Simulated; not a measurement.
# CaMg3Si4O12 (C2): Si_Mg (site 2), q = +2, part 2 of 2

One charge state (+2) of a antisite in CaMg3Si4O12 (C2), run in a cell of 80 host atoms with 1 Mg taken out and 1 Si put in.

Plane-wave PAW DFT, PBEsol; relaxation and single points of a defect supercell at fixed charge in a uniform background.

So far: The structure; Relaxation, PBEsol.

### Step 2. Relaxation, PBEsol (continued)

Level of this step: plane-wave PAW DFT, PBEsol; relaxation of all atoms of a defect supercell at fixed charge in a uniform background.

Step by step:

```
step  energy less that of the first step (eV)  largest force component (eV/Å)
   1                                   0.0000                          4.3091
   2                                  -2.6965                          3.8269
   3                                  -5.6028                          1.6717
   4                                  -6.4802                          1.0946
   5                                  -6.6210                          0.3420
   6                                  -6.6617                          0.1389
   7                                  -6.6707                          0.0774
   8                                  -6.6744                          0.0342
   9                                  -6.6751                          0.0123
```

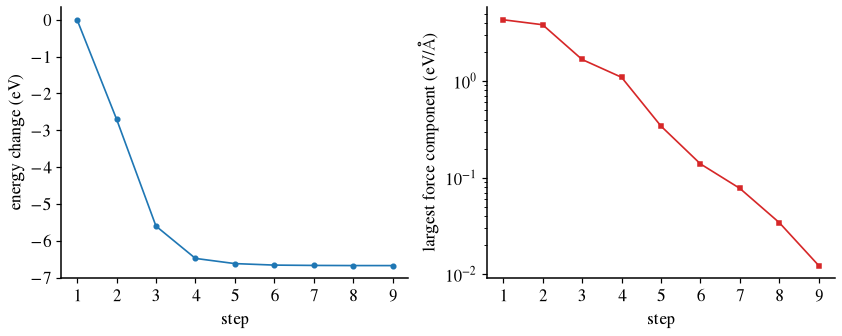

Energy and largest force along the relaxation.

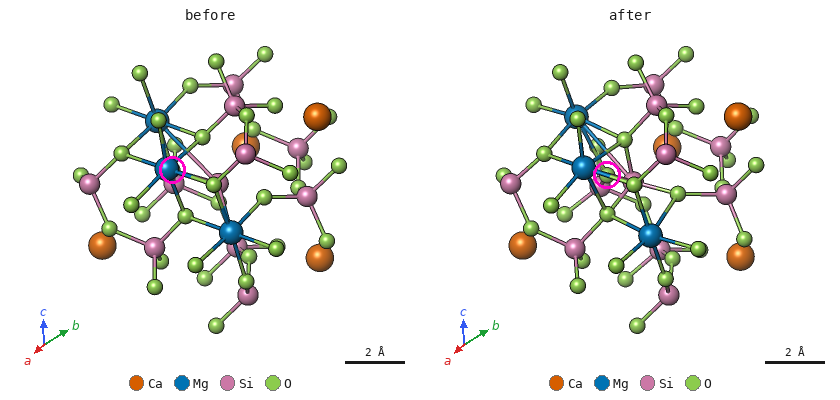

Before and after: the atoms that start within 5 Å of the centre. O50, which moves most, is ringed if it is among them.

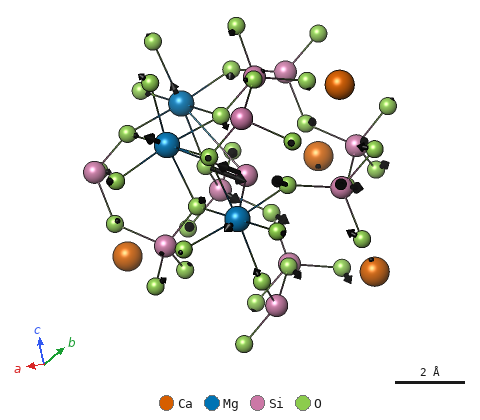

Displacements in the relaxation from the typed sites near the centre, exaggerated, the mean shift taken out; the longest in the cell stands for 0.52 Å.

The atoms that moved most (Å, from the sites as typed, ahead of the random displacement, the mean shift of all atoms taken out):

```
atom      dx      dy      dz  length
 O50   0.101  -0.194   0.475   0.523
 O55  -0.103  -0.193  -0.474   0.522
Si13   0.000   0.362   0.000   0.362
Mg12   0.000   0.245   0.000   0.245
 O80   0.014   0.175   0.130   0.219
 O76  -0.015   0.171  -0.127   0.214
Si17   0.001  -0.102   0.177   0.204
 O77  -0.025  -0.200   0.032   0.204
```

The largest force component ends at 0.0123 eV/Å, within the tolerance of 0.02 eV/Å. The energy fell by 6.68 eV, counted from the randomly displaced start.

Neighbours of Si13 at the end:

```
atom  distance (Å)
 O50         1.651
 O55         1.651
 O46         1.677
 O43         1.677
 Mg7         2.977
 Mg6         2.978
Mg12         3.008
Si27         3.061
Si30         3.061
```

### Step 3. Levels and charges at this geometry

Defect states can disperse in a cell of this size, so the energy is taken again at a 2×2×2 shifted mesh, on the relaxed structure. This run also reports how far each state near the gap is spread.

The sampling is now a 2×2×2 shifted mesh.

qp2.point/input.yaml

```yaml
crystal:
  checkpoint: "../qp2.relax.run"
  host: checkpoint
total_charge: 2
basis:
  ecutwfc: 420
  xc_grid: 2
hamiltonian:
  xc: pbesol
kpoints:
  mp_grid: { grid: [2, 2, 2], shift: [0.5, 0.5, 0.5] }
scf:
  occupations: { method: fermi_dirac, width: 0.01 }
  max_iter: 60
output:
  forces: true
  eigenvalues: true
  charged_corrections:
    epsilon: [[2.95, 0.0, 0.03], [0.0, 2.96, 0.0], [0.03, 0.0, 3.03]]
    static_epsilon: [[8.32, 0.0, -0.49], [0.0, 8.02, 0.0], [-0.49, 0.0, 7.21]]
    defect_position: [0.372296, 0.627704, 0.372296]
  eigenstates: { localisation: true }
  populations: true
  band_densities: [{ bands: [v1, v1] }, { bands: [c1, c1] }]
  write_density: true
  write_potential: true
  volumetric_format: npy
  elf: true
checkpoint:
  read: "../qp2.relax.run"
  write: "../qp2.point.run"
  compress: false
  write_wavefunctions: false
  write_every: 100000
```

Run with:

```
$ dft run input.yaml --threads 4 --pin off --max-ram 7536MiB --backend cpu --events-out ev --progress --plain --runs-dir out
```

Numbers of over 12 decimals in the logs are rounded to 6 here.

Log:

```text
[...]
crystal.checkpoint: the structure is that of <dir>, a `relax` run, at its step 9: its result, under pbesol at a charge of 2 e; 80 atoms read, 0 with a starting moment; crystal.structure_sha256 for this input is
[...]
Crystal: 80 atoms, lattice volume = 867.851 Å³
Basis set: ecut = 420 eV, 16945 PW (Γ), exchange–correlation on 144×144×180 points (8 copies of the dense FFT grid, shifted against one another)
Bands: 332, of which v1, the nominal top of the filled ones, is band 252 counted from 1 (251 counted from 0)
Symmetry: 1 space group operations
[...]
k-points: 4 of 8 (time reversal used)
[...]
Stability of the state it starts from, as read at its close in the unpolarized treatment: not read negative (Ritz values of 1 − χ₀K, real part plus size of imaginary part, from 1.1 to 1.5, by its mixing steps under no symmetry)
[...]
iter 1 solved again at ethr=3.25e-7 eV; its pass at ethr=3.10e-3 eV (dr2=1.64e-3 eV) is discarded
[...]
SCF iter   5: F=-65818.931369 eV  HF=-65818.931369 eV  |F-HF|=8.37e-9  |Δ(HF+E_count)|=   6.67e-8  Δρ=3.02e-6  dr2=6.39e-8  ethr=1.98e-11  ⟨swp⟩=12.0  Hψ=8974  notcnv=0
SCF 1 converged in 5 iterations: F = -65818.931369 eV  dr2 = 6.39e-8
[...]
SCF converged after 5 iterations
Free energy (F): -65818.931369 eV
[...]
Internal energy: -65818.931369 eV  (E = F + TS)
E sigma→0 (E₀):  -65818.931369 eV
Fermi energy:    8.071850 eV
[...]
--- Forces (eV/Å), atoms counted from 1 ---
  atom   1  Ca     0.00033545    -0.01044732     0.00427468
  atom   2  Ca    -0.00440334    -0.00453738    -0.00450263
  [... 10 atoms left out ...]
  atom  13  Si    -0.00294092     0.00363692    -0.00337548
  [... 3 atoms left out ...]
  atom  17  Si     0.00023996     0.00907795    -0.00351543
  [... 3 atoms left out ...]
  atom  21  Si     0.00420862     0.00812051    -0.00001241
  [... 21 atoms left out ...]
  atom  43  O     -0.00297939     0.00307521     0.00323450
  [... 2 atoms left out ...]
  atom  46  O      0.00145847     0.01182968     0.00382046
  [... 3 atoms left out ...]
  atom  50  O      0.00021795    -0.00143024    -0.00512507
  [... 4 atoms left out ...]
  atom  55  O      0.00250734    -0.00433494     0.00065349
  [... 9 atoms left out ...]
  atom  65  O     -0.00066889     0.00168705    -0.00246361
  [... 3 atoms left out ...]
  atom  69  O     -0.00370683     0.00003257     0.00248680
  [... 3 atoms left out ...]
  atom  73  O     -0.00048487    -0.00408174    -0.00102267
  [... 7 atoms left out ...]
  max |Σ_I F_I| component: 1.88e-4 eV/Å
[...]
F Makov-Payne    = n/a  (the rows are of the electrons' constant alone; dft place-levels tells what screens the charge)
[...]
--- Band table (eV) ---
[...]
[... further k-points left out ...]
--- Löwdin populations: 80 sites ---
  site symbol       q [e]
     0     Ca      8.2385
     1     Ca      8.2344
  [... 10 atoms left out ...]
    12     Si      2.3142
  [... 3 atoms left out ...]
    16     Si      2.3405
  [... 3 atoms left out ...]
    20     Si      2.3406
  [... 21 atoms left out ...]
    42      O      6.8445
  [... 2 atoms left out ...]
    45      O      6.8444
  [... 3 atoms left out ...]
    49      O      6.7609
  [... 4 atoms left out ...]
    54      O      6.7610
  [... 9 atoms left out ...]
    64      O      6.8122
  [... 3 atoms left out ...]
    68      O      6.8122
  [... 3 atoms left out ...]
    72      O      6.8013
  [... 7 atoms left out ...]
  spilling = 0.011589 (of n_electrons = 504.000000)
--- Band densities, each state counted as filled ---
  window                                       electrons  max residual (eV)  cut levels
  bands: [v1, v1]                               2.000000             2.2e-9           0
  bands: [c1, c1]                               2.000000             1.7e-4           0
```

The job ended after 1.7 min (4 threads of Arm Neoverse V1, shared host; peak memory 4.8 GiB).

Under PBEsol at a 2×2×2 shifted mesh the largest force component on this structure is 0.01 eV/Å.

From eigenstates.tsv, first k-point; energies on the run's zero. The participation number counts the atoms that a state is spread over, of 80; bands count from 0.

```
spin  band  energy (eV)  occupation  participation  largest share on  share
both   246        5.560        2.00           14.2               O57   0.17
both   247        5.601        2.00           10.0               O63   0.23
both   248        5.620        2.00           16.3               O63   0.13
both   249        5.684        2.00           17.2               O58   0.13
both   250        5.717        2.00           13.0               O63   0.18
both   251        5.756        2.00            9.5               O61   0.17
both   252       10.375        0.00           14.8              Si13   0.21
both   253       11.335        0.00           29.3              Si13   0.13
both   254       12.295        0.00           34.3              Mg14   0.10
both   255       12.419        0.00           33.1              Mg15   0.11
both   256       12.453        0.00           37.4               O50   0.07
```

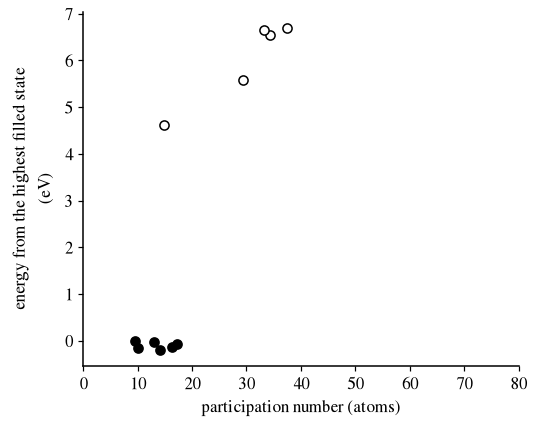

States next to the filling edge at the first k-point: energy against spread. Filled marks are occupied, open marks empty.

Under PBEsol at the first k-point of a 2×2×2 shifted mesh, the highest filled state is spread over 10 of 80 atoms, and the lowest empty one, 4.62 eV above it, is spread over 15 of 80 atoms.

Valence electrons by atom (Löwdin), nearest atoms first, with the excess over far atoms of the same element, which can also hold differences between inequivalent host sites (the log counts sites from 0):

```
atom  distance from the centre (Å)  electrons  excess
Si13                          0.36      2.314  -0.069
 O55                          1.56      6.761  -0.208
 O50                          1.57      6.761  -0.208
 O43                          1.92      6.845  -0.125
 O46                          1.92      6.844  -0.125
Si21                          3.04      2.341  -0.043
Si17                          3.04      2.340  -0.043
 O65                          3.10      6.812  -0.157
```

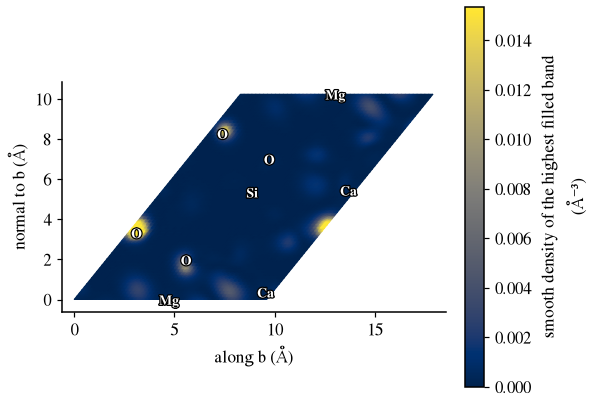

Smooth density of the highest filled band in the bc plane at fractional x = 0.372, through the centre, with atoms of Ca and Si and Mg and O within 0.45 Å of it.

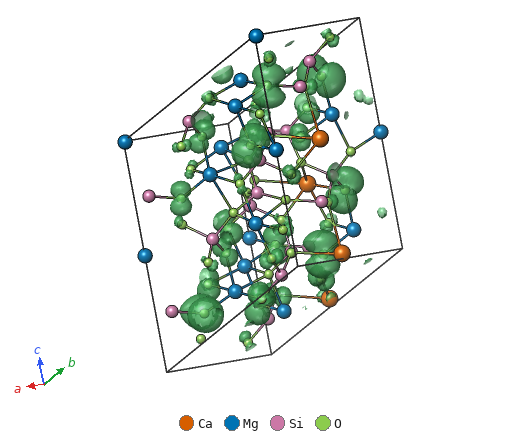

Surface of smooth density of the highest filled band = 0.0093 Å⁻³, which holds about 70 % of the integral of its size. Bonds to atoms that aren't drawn are left out.

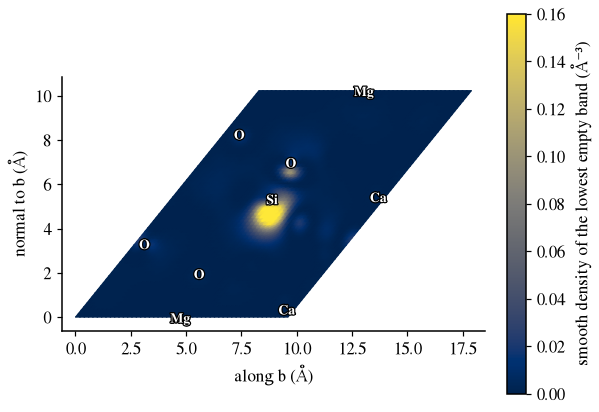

Smooth density of the lowest empty band in the bc plane at fractional x = 0.372, through the centre, with atoms of Ca and Si and Mg and O within 0.45 Å of it.

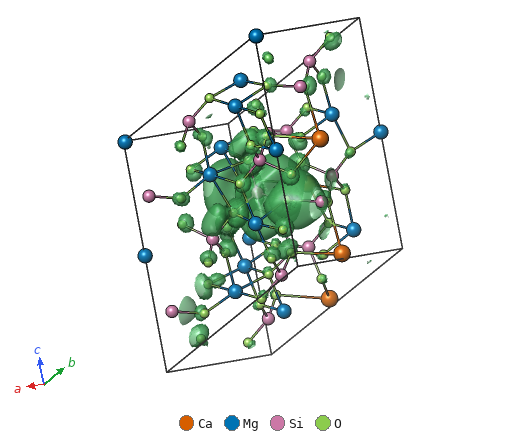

Surface of smooth density of the lowest empty band = 0.0055 Å⁻³, which holds about 70 % of the integral of its size. Bonds to atoms that aren't drawn are left out.

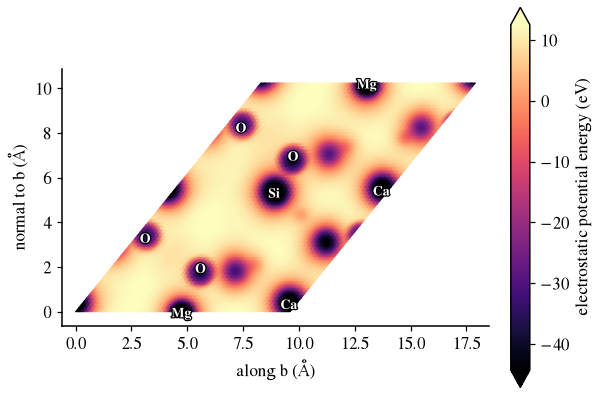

Electrostatic potential energy in the bc plane at fractional x = 0.372, through the centre, with atoms of Ca and Si and Mg and O within 0.45 Å of it. With pseudopotentials it is smooth inside the atoms' cores, unlike the true potential.

From the caveats of place-levels on the PBEsol run of this state at a 2×2×2 shifted mesh, each cut to its opening words:

- charge +2: it parts from the run at its places by a charge that spreads by about 2.7 Å along one vector (1.3 Å or more is wide), by its potential at epsilon [[2.95, 0, [...]
- charge +2: the far atoms show a dipole or second moment of the defect's charge, for which the correction takes or leaves out 0.053 eV: further moments aren't read, and [...]
- charge +2: its displacements don't fall off away from the defect: farther atoms stand 0.077 Å off the host's places

### Step 4. What came out

```
charge                                                                 : +2
total moment                                                           : none, the run has no spin polarisation
energy gained in the first finished relaxation of this state as set up : 6.68 eV, from the randomly displaced start
largest displacement from the ideal sites                              : 0.52 Å
neighbours of Si13                                                     : O 1.65, O 1.65, O 1.68, O 1.68, Mg 2.98, Mg 2.98, Mg 3.01 Å
move of Si13 off its site                                              : 0.36 Å
highest filled state at the first k-point                              : spread over 10 of 80 atoms
lowest empty state at the first k-point                                : 4.62 eV above it, spread over 15 of 80 atoms
```

In words: At charge +2 the cell relaxes by 6.68 eV from its start (a figure that depends in part on that start) in its first finished relaxation; after the last one (PBEsol) atoms stand up to 0.52 Å from the ideal sites; at the first k-point the highest filled state is spread over 10 of 80 atoms and the lowest empty one lies 4.62 eV above it. place-levels (PBEsol) holds charge +2 at 0 μB, and puts (+2/+1) at 2.61 eV above the valence top, with a gap of 4.79 eV. The energy fell by 6.675 eV from the randomly displaced start; against the sites as typed, O50 ends farthest off, by 0.52 Å, once the mean shift is taken out. Against a neutral run at the same places, place-levels reads the difference in charge as wide (2.65 Å where it is widest against the cell, wide from 1.25 Å); the carrier so read can be that of either run. What this leaves open: PBEsol makes the gap too small and tends to spread out bound carriers.

[Logs are printed without paths, hosts, clocks, repeated set-up lines and the standing remarks that a program may print on its own settings, such as how far it seeks lower states.]

[Hosts, paths, dates, database ids (printed as entryN), source tags and the programs' standing remarks are cut or masked in the printed files.]

[A defect's name tells the site on which it was built; relaxed atoms can leave that site.]

[For some hosts the program warned that the k-mesh of the response run may be too coarse for force constants and the static dielectric constant; such warnings are not shown here.]
